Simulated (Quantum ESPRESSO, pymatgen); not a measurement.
# Which functional gets the lattice constants of IrO₂ right?

IrO₂, tetragonal, space group P4₂/mnm (No. 136), a = 4.505 Å and c = 3.159 Å, as measured (doi:10.1021/acs.jctc.7b01061). The cell and the atoms were relaxed at zero pressure with five functionals in Quantum ESPRESSO.

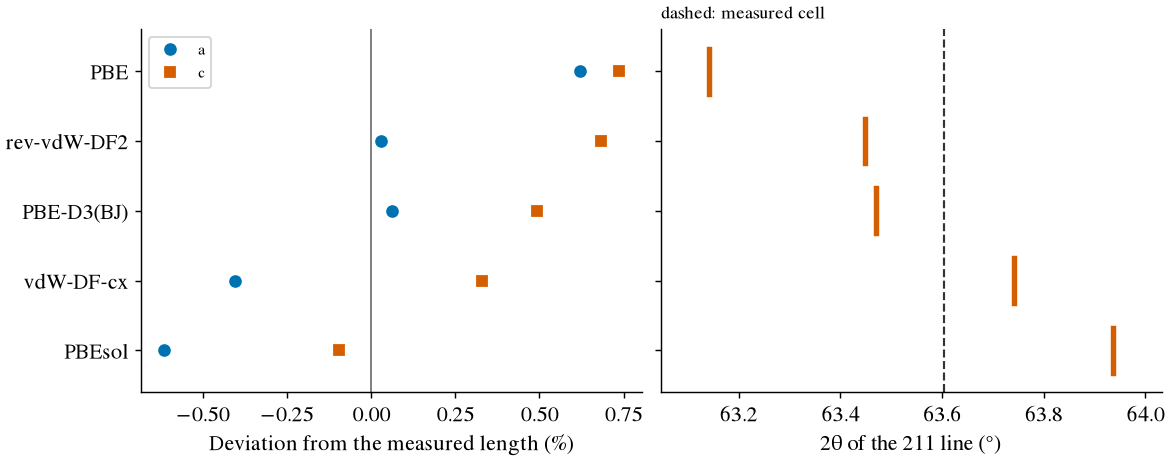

vdW-DF-cx comes closest to the measured volume (−0.5 %); PBEsol gives the smallest cell (−1.3 %) and PBE the largest (+2.0 %). The dispersion correction in PBE-D3(BJ) makes the cell's volume 1.3 % smaller than with PBE alone. In a powder pattern that matters: with Co Kα radiation (1.7903 Å) the (211) line stands at 63.60° for the measured cell and between 63.14° and 63.94° for the computed ones. The computed cells leave out thermal expansion and zero-point motion, which usually make a real cell slightly larger; the temperature of the measurement isn't recorded.

```
 functional  a (Å)  c (Å)  volume (%)
   measured  4.505  3.159            
     PBEsol  4.477  3.156        −1.3
  vdW-DF-cx  4.487  3.169        −0.5
 PBE-D3(BJ)  4.508  3.174        +0.6
rev-vdW-DF2  4.506  3.180        +0.7
        PBE  4.533  3.182        +2.0
```

Wall times of the underlying runs (IrO2), on shared hosts:

| program | run | level | atoms | k-mesh | cutoff | hardware | wall time |
| --- | --- | --- | --- | --- | --- | --- | --- |
| pymatgen | X-ray powder pattern | – | – | – | – | 4 threads of Intel Xeon Platinum 8259CL at 2.50GHz (Skylake/Cascade Lake) | 2.5 s |
| Quantum ESPRESSO's pw.x | cell relaxation | PBE | 6 | 6×6×8 | 544.2 eV | 4 MPI ranks of Intel Xeon Platinum 8259CL at 2.50GHz (Skylake/Cascade Lake) | 2.5 min |
| Quantum ESPRESSO's pw.x | cell relaxation | PBEsol | 6 | 6×6×8 | 544.2 eV | 4 MPI ranks of Intel Xeon Platinum 8259CL at 2.50GHz (Skylake/Cascade Lake) | 2.4 min |
| Quantum ESPRESSO's pw.x | cell relaxation | PBE-D3(BJ) | 6 | 6×6×8 | 544.2 eV | 4 MPI ranks of Intel Xeon Platinum 8259CL at 2.50GHz (Skylake/Cascade Lake) | 2.3 min |
| Quantum ESPRESSO's pw.x | cell relaxation | vdW-DF-cx | 6 | 6×6×8 | 544.2 eV | 4 MPI ranks of Intel Xeon Platinum 8259CL at 2.50GHz (Skylake/Cascade Lake) | 2.7 min |
| Quantum ESPRESSO's pw.x | cell relaxation | rev-vdW-DF2 | 6 | 6×6×8 | 544.2 eV | 4 MPI ranks of Intel Xeon Platinum 8259CL at 2.50GHz (Skylake/Cascade Lake) | 2.9 min |

[This study's Quantum ESPRESSO runs used version 7.5.]
